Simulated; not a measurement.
# Al2H2 (triplet): PBE, r2SCAN, PBE0, B3LYP, wB97M-V, B2PLYP over vertical spin and charge gaps, cc-pVDZ

How well do these functionals follow the top wave-function level for Al2H2 (triplet) over vertical spin and charge gaps?

The runs use an electronic-structure code, Gaussian basis; cc-pVDZ, all electrons in the functionals, frozen cores in the correlation of double hybrids and RPA.

To be run: PBE, r2SCAN, PBE0, B3LYP, wB97M-V, B2PLYP, at charge 0, triplet; charge 0, singlet; charge 0, quintet; charge 1, doublet; charge 1, quartet.

14 further runs of the same task are left out: 7 for a known fault of the program, 1 that didn't finish, 6 set aside as unsound or not needed.

## (1) The geometry

The geometry is a PBE0/def2-TZVP stationary point (not a proven minimum).

4 atoms, charge 0, spin multiplicity 3.

Atoms are counted from 1 here; the program's logs count them from 0.

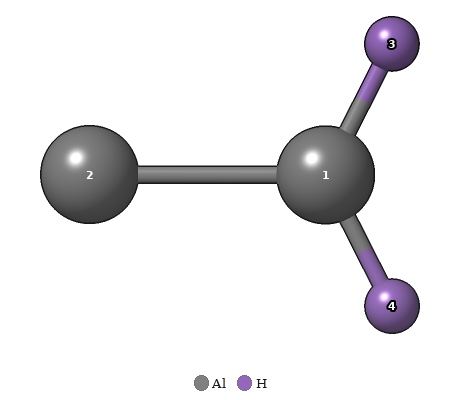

The structure; aluminium grey, hydrogen purple; atoms are numbered from 1 in the order of the file.

No dispersion term is added; wB97M-V holds VV10 nonlocal correlation. B3LYP takes the VWN-RPA correlation.

The geometry shown and the zero of energy belong to the point charge 0, triplet. The yardstick, UCCSDTQ, and other wave-function levels (R restricted, U unrestricted, valence and pair active spaces) come from earlier runs.

## (2) PBE, charge 0, triplet

The input, in.yaml:

```yaml
crystal:
  periodic: [false, false, false]
  atoms:
    - {symbol: Al, position_ang: [0.000000, 0.000000, -1.200958]}
    - {symbol: Al, position_ang: [0.000000, 0.000000, 1.344142]}
    - {symbol: H, position_ang: [0.000000, 1.418400, -1.916458]}
    - {symbol: H, position_ang: [0.000000, -1.418400, -1.916458]}
basis:
  gaussian: {orbitals: cc-pVDZ}
magnetization: {spin_polarized: true, initial_magnetization: 2}
hamiltonian: {xc: {name: PBE}}
output: {orbitals: {seedname: orbitals}}
```

Run with:

```sh
$ dft run in.yaml --threads 1 --pin off --events-out ev --progress --plain --max-ram 2816MiB --backend cpu
```

Output (excerpt; [...] marks lines left out):

```text
Functional definition: PBE
  name "PBE"
  cite "Perdew, Burke & Ernzerhof, Phys. Rev. Lett. 77, 3865 (1996) doi:10.1103/PhysRevLett.77.3865"
  parent pbe
[...]
448 factors; integrals over basis functions are off by at most 9.2e-4 eV
[...]
mean field -13216.34189408 eV, -485.6916062490 hartree, gradient 4.8e-5 eV, S^2 2.003755; 4 other end points of the search recorded, 0 dependent functions left out
reference -13216.34193266 eV, -485.6916076671 hartree; 15, 13 occupied and 31, 33 virtual orbitals, 448 factors
Total energy: -13216.34193266 eV, -485.6916076671 hartree
```

Run time: 2.3 s. Hardware: 1 thread of AMD EPYC 7R13, shared host.

From the report: ⟨S²⟩ of the determinant 2.004 (pure triplet: 2.00).

## (3) PBE, charge 0, singlet

in.yaml, as its differences from that of step 2:

```diff
@@ -9,3 +9,3 @@
   gaussian: {orbitals: cc-pVDZ}
-magnetization: {spin_polarized: true, initial_magnetization: 2}
+magnetization: {spin_polarized: true, initial_magnetization: 0}
 hamiltonian: {xc: {name: PBE}}
```

Launched as before.

Output (excerpt; [...] marks lines left out):

```text
Functional definition: PBE
  name "PBE"
  cite "Perdew, Burke & Ernzerhof, Phys. Rev. Lett. 77, 3865 (1996) doi:10.1103/PhysRevLett.77.3865"
  parent pbe
[...]
448 factors; integrals over basis functions are off by at most 9.2e-4 eV
[...]
mean field -13216.42906368 eV, -485.6948096729 hartree, gradient 1.8e-5 eV, S^2 0.677599; 14 other end points of the search recorded, 0 dependent functions left out
reference -13216.42910155 eV, -485.6948110646 hartree; 14, 14 occupied and 32, 32 virtual orbitals, 448 factors
Total energy: -13216.42910155 eV, -485.6948110646 hartree
```

Wall time 5.5 s (1 thread of AMD EPYC 7R13, shared host).

From the report: ⟨S²⟩ of the determinant 0.678 (pure singlet: 0.00). The determinant is far from a pure spin state, so its energy mixes those of several spin states (harmless only where they are near-degenerate, as at dissociation).

From charge 0, triplet: -8.4 kJ/mol.

## (4) PBE, charge 0, quintet

in.yaml, as its differences from that of step 3:

```diff
@@ -9,3 +9,3 @@
   gaussian: {orbitals: cc-pVDZ}
-magnetization: {spin_polarized: true, initial_magnetization: 0}
+magnetization: {spin_polarized: true, initial_magnetization: 4}
 hamiltonian: {xc: {name: PBE}}
```

Launched as before.

Output (excerpt; [...] marks lines left out):

```text
Functional definition: PBE
  name "PBE"
  cite "Perdew, Burke & Ernzerhof, Phys. Rev. Lett. 77, 3865 (1996) doi:10.1103/PhysRevLett.77.3865"
  parent pbe
[...]
448 factors; integrals over basis functions are off by at most 9.2e-4 eV
[...]
mean field -13212.60703186 eV, -485.5543525943 hartree, gradient 1.4e-5 eV, S^2 6.000929; 8 other end points of the search recorded, 0 dependent functions left out
reference -13212.60706989 eV, -485.5543539917 hartree; 16, 12 occupied and 30, 34 virtual orbitals, 448 factors
Total energy: -13212.60706989 eV, -485.5543539917 hartree
```

It took 3.2 s on 1 thread of AMD EPYC 7R13, shared host.

From the report: ⟨S²⟩ of the determinant 6.001 (pure quintet: 6.00).

From charge 0, triplet: +360.4 kJ/mol.

## (5) PBE, charge 1, doublet

in.yaml, as its differences from that of step 4:

```diff
@@ -9,3 +9,4 @@
   gaussian: {orbitals: cc-pVDZ}
-magnetization: {spin_polarized: true, initial_magnetization: 4}
+total_charge: 1
+magnetization: {spin_polarized: true, initial_magnetization: 1}
 hamiltonian: {xc: {name: PBE}}
```

The command is unchanged.

Output (excerpt; [...] marks lines left out):

```text
Functional definition: PBE
  name "PBE"
  cite "Perdew, Burke & Ernzerhof, Phys. Rev. Lett. 77, 3865 (1996) doi:10.1103/PhysRevLett.77.3865"
  parent pbe
[...]
448 factors; integrals over basis functions are off by at most 9.2e-4 eV
[...]
mean field -13209.57269377 eV, -485.4428427259 hartree, gradient 1.7e-5 eV, S^2 0.754023; 3 other end points of the search recorded, 0 dependent functions left out
reference -13209.57273545 eV, -485.4428442576 hartree; 14, 13 occupied and 32, 33 virtual orbitals, 448 factors
Total energy: -13209.57273545 eV, -485.4428442576 hartree
```

It took 2.3 s on 1 thread of AMD EPYC 7R13, shared host.

From the report: ⟨S²⟩ of the determinant 0.754 (pure doublet: 0.75).

From charge 0, triplet: +653.1 kJ/mol.

## (6) PBE, charge 1, quartet

in.yaml, as its differences from that of step 5:

```diff
@@ -10,3 +10,3 @@
 total_charge: 1
-magnetization: {spin_polarized: true, initial_magnetization: 1}
+magnetization: {spin_polarized: true, initial_magnetization: 3}
 hamiltonian: {xc: {name: PBE}}
```

The command is unchanged.

Output (excerpt; [...] marks lines left out):

```text
Functional definition: PBE
  name "PBE"
  cite "Perdew, Burke & Ernzerhof, Phys. Rev. Lett. 77, 3865 (1996) doi:10.1103/PhysRevLett.77.3865"
  parent pbe
[...]
448 factors; integrals over basis functions are off by at most 9.2e-4 eV
[...]
mean field -13206.03819485 eV, -485.3129522867 hartree, gradient 2.6e-6 eV, S^2 3.759008; 17 other end points of the search recorded, 0 dependent functions left out
reference -13206.03823723 eV, -485.3129538442 hartree; 15, 12 occupied and 31, 34 virtual orbitals, 448 factors
Total energy: -13206.03823723 eV, -485.3129538442 hartree
```

Wall time 8 s (1 thread of AMD EPYC 7R13, shared host).

From the report: ⟨S²⟩ of the determinant 3.759 (pure quartet: 3.75).

From charge 0, triplet: +994.2 kJ/mol.

## (7) r2SCAN, charge 0, triplet

in.yaml, as its differences from that of step 6:

```diff
@@ -9,5 +9,3 @@
   gaussian: {orbitals: cc-pVDZ}
-total_charge: 1
-magnetization: {spin_polarized: true, initial_magnetization: 3}
-hamiltonian: {xc: {name: PBE}}
-output: {orbitals: {seedname: orbitals}}
+magnetization: {spin_polarized: true, initial_magnetization: 2}
+hamiltonian: {xc: {name: r2SCAN}}
```

Same command.

Output (excerpt; [...] marks lines left out):

```text
Functional definition: r2SCAN
  name "r2SCAN"
  cite "Furness, Kaplan, Ning, Perdew & Sun, J. Phys. Chem. Lett. 11, 8208 (2020) doi:10.1021/acs.jpclett.0c02405"
  cite "Furness, Kaplan, Ning, Perdew & Sun, J. Phys. Chem. Lett. 11, 9248 (2020) doi:10.1021/acs.jpclett.0c03077"
  parent r2scan
[...]
448 factors; integrals over basis functions are off by at most 9.2e-4 eV
[...]
mean field -13222.37149066 eV, -485.9131898363 hartree, gradient 3.3e-5 eV, S^2 2.009373; 4 other end points of the search recorded, 0 dependent functions left out
reference -13222.37150609 eV, -485.9131904036 hartree; 15, 13 occupied and 31, 33 virtual orbitals, 448 factors
Total energy: -13222.37150609 eV, -485.9131904036 hartree
```

Run time: 4.7 s. Hardware: 1 thread of AMD EPYC 7R13, shared host.

From the report: ⟨S²⟩ of the determinant 2.009 (pure triplet: 2.00).

## (8) r2SCAN, charge 0, singlet

in.yaml, as its differences from that of step 7:

```diff
@@ -9,3 +9,3 @@
   gaussian: {orbitals: cc-pVDZ}
-magnetization: {spin_polarized: true, initial_magnetization: 2}
+magnetization: {spin_polarized: true, initial_magnetization: 0}
 hamiltonian: {xc: {name: r2SCAN}}
```

Same command.

Output (excerpt; [...] marks lines left out):

```text
Functional definition: r2SCAN
  name "r2SCAN"
  cite "Furness, Kaplan, Ning, Perdew & Sun, J. Phys. Chem. Lett. 11, 8208 (2020) doi:10.1021/acs.jpclett.0c02405"
  cite "Furness, Kaplan, Ning, Perdew & Sun, J. Phys. Chem. Lett. 11, 9248 (2020) doi:10.1021/acs.jpclett.0c03077"
  parent r2scan
[...]
448 factors; integrals over basis functions are off by at most 9.2e-4 eV
[...]
mean field -13222.42339886 eV, -485.9150974275 hartree, gradient 1.1e-5 eV, S^2 0.816107; 15 other end points of the search recorded, 0 dependent functions left out
reference -13222.42341451 eV, -485.9150980028 hartree; 14, 14 occupied and 32, 32 virtual orbitals, 448 factors
Total energy: -13222.42341451 eV, -485.9150980028 hartree
```

Wall time 17 s (1 thread of AMD EPYC 7R13, shared host).

From the report: ⟨S²⟩ of the determinant 0.816 (pure singlet: 0.00). The determinant is far from a pure spin state, so its energy mixes those of several spin states (harmless only where they are near-degenerate, as at dissociation).

From charge 0, triplet: -5.0 kJ/mol.

## (9) r2SCAN, charge 0, quintet

in.yaml, as its differences from that of step 8:

```diff
@@ -9,3 +9,3 @@
   gaussian: {orbitals: cc-pVDZ}
-magnetization: {spin_polarized: true, initial_magnetization: 0}
+magnetization: {spin_polarized: true, initial_magnetization: 4}
 hamiltonian: {xc: {name: r2SCAN}}
```

Launched as before.

Output (excerpt; [...] marks lines left out):

```text
Functional definition: r2SCAN
  name "r2SCAN"
  cite "Furness, Kaplan, Ning, Perdew & Sun, J. Phys. Chem. Lett. 11, 8208 (2020) doi:10.1021/acs.jpclett.0c02405"
  cite "Furness, Kaplan, Ning, Perdew & Sun, J. Phys. Chem. Lett. 11, 9248 (2020) doi:10.1021/acs.jpclett.0c03077"
  parent r2scan
[...]
448 factors; integrals over basis functions are off by at most 9.2e-4 eV
[...]
mean field -13218.99059890 eV, -485.7889443558 hartree, gradient 3.9e-5 eV, S^2 6.002633; 3 other end points of the search recorded, 0 dependent functions left out
reference -13218.99061443 eV, -485.7889449267 hartree; 16, 12 occupied and 30, 34 virtual orbitals, 448 factors
Total energy: -13218.99061443 eV, -485.7889449267 hartree
```

Run time: 4.4 s. Hardware: 1 thread of AMD EPYC 7R13, shared host.

From the report: ⟨S²⟩ of the determinant 6.003 (pure quintet: 6.00).

From charge 0, triplet: +326.2 kJ/mol.

## (10) r2SCAN, charge 1, doublet

in.yaml, as its differences from that of step 9:

```diff
@@ -9,3 +9,4 @@
   gaussian: {orbitals: cc-pVDZ}
-magnetization: {spin_polarized: true, initial_magnetization: 4}
+total_charge: 1
+magnetization: {spin_polarized: true, initial_magnetization: 1}
 hamiltonian: {xc: {name: r2SCAN}}
```

Launched as before.

Output (excerpt; [...] marks lines left out):

```text
Functional definition: r2SCAN
  name "r2SCAN"
  cite "Furness, Kaplan, Ning, Perdew & Sun, J. Phys. Chem. Lett. 11, 8208 (2020) doi:10.1021/acs.jpclett.0c02405"
  cite "Furness, Kaplan, Ning, Perdew & Sun, J. Phys. Chem. Lett. 11, 9248 (2020) doi:10.1021/acs.jpclett.0c03077"
  parent r2scan
[...]
448 factors; integrals over basis functions are off by at most 9.2e-4 eV
[...]
mean field -13215.49689835 eV, -485.6605532288 hartree, gradient 2.0e-5 eV, S^2 0.760332; 0 other end points of the search recorded, 0 dependent functions left out
reference -13215.49691466 eV, -485.6605538284 hartree; 14, 13 occupied and 32, 33 virtual orbitals, 448 factors
Total energy: -13215.49691466 eV, -485.6605538284 hartree
```

It took 2.5 s on 1 thread of AMD EPYC 7R13, shared host.

From the report: ⟨S²⟩ of the determinant 0.760 (pure doublet: 0.75).

From charge 0, triplet: +663.3 kJ/mol.

## (11) r2SCAN, charge 1, quartet

in.yaml, as its differences from that of step 10:

```diff
@@ -10,3 +10,4 @@
 total_charge: 1
-magnetization: {spin_polarized: true, initial_magnetization: 1}
+magnetization: {spin_polarized: true, initial_magnetization: 3}
 hamiltonian: {xc: {name: r2SCAN}}
+output: {forces: true}
```

Launched as before.

Output:

```text
Functional definition: r2SCAN
  name "r2SCAN"
  cite "Furness, Kaplan, Ning, Perdew & Sun, J. Phys. Chem. Lett. 11, 8208 (2020) doi:10.1021/acs.jpclett.0c02405"
  cite "Furness, Kaplan, Ning, Perdew & Sun, J. Phys. Chem. Lett. 11, 9248 (2020) doi:10.1021/acs.jpclett.0c03077"
  parent r2scan
  parameter k0 = 0.174
  parameter k1 = 0.065
  parameter a1 = 4.9479
  exchange = r2scan_x(k0 = k0, k1 = k1, a1 = a1)
  correlation = r2scan_c
448 factors; integrals over basis functions are off by at most 9.2e-4 eV
mean field evaluation 1: about -13208.9081 eV, gradient 1.4e1 eV
mean field evaluation 2: about -13180.4498 eV, gradient 4.0e1 eV
mean field evaluation 4: about -13211.6171 eV, gradient 5.7e0 eV
mean field evaluation 8: about -13212.1351 eV, gradient 6.8e-2 eV
mean field evaluation 16: about -13212.1334 eV, gradient 7.1e-5 eV
mean field evaluation 32: about -13210.8471 eV, gradient 7.2e-5 eV
mean field evaluation 64: about -13211.9873 eV, gradient 7.2e-2 eV
mean field evaluation 96: about -13209.8993 eV, gradient 7.0e-1 eV
mean field -13212.13336818 eV, -485.5369457751 hartree, gradient 3.0e-6 eV, S^2 3.754432; 15 other end points of the search recorded, 0 dependent functions left out
the calculation of the forces begins
reference -13212.13338480 eV, -485.5369463858 hartree; 15, 12 occupied and 31, 34 virtual orbitals, 448 factors
Total energy: -13212.13338480 eV, -485.5369463858 hartree
Atom 0 at     0.000000     0.000000    -1.200958 Å, force    -0.000000    -0.000000    -1.227225 eV/Å
Atom 1 at     0.000000     0.000000     1.344142 Å, force     0.000000     0.000000     0.562149 eV/Å
Atom 2 at     0.000000     1.418400    -1.916458 Å, force     0.000000     0.415723     0.332538 eV/Å
Atom 3 at     0.000000    -1.418400    -1.916458 Å, force     0.000000    -0.415723     0.332538 eV/Å
Dipole moment:    -0.000000     0.000000     0.406415 e Å
```

Wall time 16 s (1 thread of AMD EPYC 7R13, shared host).

From the report: ⟨S²⟩ of the determinant 3.754 (pure quartet: 3.75).

From charge 0, triplet: +987.8 kJ/mol.

## (12) PBE0, charge 0, triplet

in.yaml, as its differences from that of step 11:

```diff
@@ -9,5 +9,4 @@
   gaussian: {orbitals: cc-pVDZ}
-total_charge: 1
-magnetization: {spin_polarized: true, initial_magnetization: 3}
-hamiltonian: {xc: {name: r2SCAN}}
-output: {forces: true}
+magnetization: {spin_polarized: true, initial_magnetization: 2}
+hamiltonian: {xc: {name: PBE0}}
+output: {orbitals: {seedname: orbitals}}
```

The command is unchanged.

Output (excerpt; [...] marks lines left out):

```text
Functional definition: PBE0
  name "PBE0"
  cite "Adamo & Barone, J. Chem. Phys. 110, 6158 (1999) doi:10.1063/1.478522"
  cite "Perdew, Burke & Ernzerhof, Phys. Rev. Lett. 77, 3865 (1996) doi:10.1103/PhysRevLett.77.3865"
  parent pbe
[...]
448 factors; integrals over basis functions are off by at most 9.2e-4 eV
[...]
mean field -13217.68470928 eV, -485.7409537975 hartree, gradient 4.2e-5 eV, S^2 2.005859; 1 other end points of the search recorded, 0 dependent functions left out
reference -13217.68473802 eV, -485.7409548537 hartree; 15, 13 occupied and 31, 33 virtual orbitals, 448 factors
Total energy: -13217.68473802 eV, -485.7409548537 hartree
```

It took 2.6 s on 1 thread of AMD EPYC 7R13, shared host.

From the report: ⟨S²⟩ of the determinant 2.006 (pure triplet: 2.00).

## (13) PBE0, charge 0, singlet

in.yaml, as its differences from that of step 12:

```diff
@@ -9,3 +9,3 @@
   gaussian: {orbitals: cc-pVDZ}
-magnetization: {spin_polarized: true, initial_magnetization: 2}
+magnetization: {spin_polarized: true, initial_magnetization: 0}
 hamiltonian: {xc: {name: PBE0}}
```

Same command.

Output (excerpt; [...] marks lines left out):

```text
Functional definition: PBE0
  name "PBE0"
  cite "Adamo & Barone, J. Chem. Phys. 110, 6158 (1999) doi:10.1063/1.478522"
  cite "Perdew, Burke & Ernzerhof, Phys. Rev. Lett. 77, 3865 (1996) doi:10.1103/PhysRevLett.77.3865"
  parent pbe
[...]
448 factors; integrals over basis functions are off by at most 9.2e-4 eV
[...]
mean field -13217.81254045 eV, -485.7456515065 hartree, gradient 1.2e-5 eV, S^2 0.669131; 9 other end points of the search recorded, 0 dependent functions left out
reference -13217.81256895 eV, -485.7456525537 hartree; 14, 14 occupied and 32, 32 virtual orbitals, 448 factors
Total energy: -13217.81256895 eV, -485.7456525537 hartree
```

It took 6.5 s on 1 thread of AMD EPYC 7R13, shared host.

From the report: ⟨S²⟩ of the determinant 0.669 (pure singlet: 0.00). The determinant is far from a pure spin state, so its energy mixes those of several spin states (harmless only where they are near-degenerate, as at dissociation).

From charge 0, triplet: -12.3 kJ/mol.

## (14) PBE0, charge 0, quintet

in.yaml, as its differences from that of step 13:

```diff
@@ -9,3 +9,3 @@
   gaussian: {orbitals: cc-pVDZ}
-magnetization: {spin_polarized: true, initial_magnetization: 0}
+magnetization: {spin_polarized: true, initial_magnetization: 4}
 hamiltonian: {xc: {name: PBE0}}
```

The command is unchanged.

Output (excerpt; [...] marks lines left out):

```text
Functional definition: PBE0
  name "PBE0"
  cite "Adamo & Barone, J. Chem. Phys. 110, 6158 (1999) doi:10.1063/1.478522"
  cite "Perdew, Burke & Ernzerhof, Phys. Rev. Lett. 77, 3865 (1996) doi:10.1103/PhysRevLett.77.3865"
  parent pbe
[...]
448 factors; integrals over basis functions are off by at most 9.2e-4 eV
[...]
mean field -13213.99913333 eV, -485.6055113796 hartree, gradient 6.3e-5 eV, S^2 6.001440; 1 other end points of the search recorded, 0 dependent functions left out
reference -13213.99916167 eV, -485.6055124211 hartree; 16, 12 occupied and 30, 34 virtual orbitals, 448 factors
Total energy: -13213.99916167 eV, -485.6055124211 hartree
```

It took 1.5 s on 1 thread of AMD EPYC 7R13, shared host.

From the report: ⟨S²⟩ of the determinant 6.001 (pure quintet: 6.00).

From charge 0, triplet: +355.6 kJ/mol.

## (15) PBE0, charge 1, doublet

in.yaml, as its differences from that of step 14:

```diff
@@ -9,3 +9,4 @@
   gaussian: {orbitals: cc-pVDZ}
-magnetization: {spin_polarized: true, initial_magnetization: 4}
+total_charge: 1
+magnetization: {spin_polarized: true, initial_magnetization: 1}
 hamiltonian: {xc: {name: PBE0}}
```

Same command.

Output (excerpt; [...] marks lines left out):

```text
Functional definition: PBE0
  name "PBE0"
  cite "Adamo & Barone, J. Chem. Phys. 110, 6158 (1999) doi:10.1063/1.478522"
  cite "Perdew, Burke & Ernzerhof, Phys. Rev. Lett. 77, 3865 (1996) doi:10.1103/PhysRevLett.77.3865"
  parent pbe
[...]
448 factors; integrals over basis functions are off by at most 9.2e-4 eV
[...]
mean field -13210.93614643 eV, -485.4929486872 hartree, gradient 4.2e-5 eV, S^2 0.757429; 1 other end points of the search recorded, 0 dependent functions left out
reference -13210.93617772 eV, -485.4929498371 hartree; 14, 13 occupied and 32, 33 virtual orbitals, 448 factors
Total energy: -13210.93617772 eV, -485.4929498371 hartree
```

Run time: 1.8 s. Hardware: 1 thread of AMD EPYC 7R13, shared host.

From the report: ⟨S²⟩ of the determinant 0.757 (pure doublet: 0.75).

From charge 0, triplet: +651.1 kJ/mol.

[end of part 1 of 3]
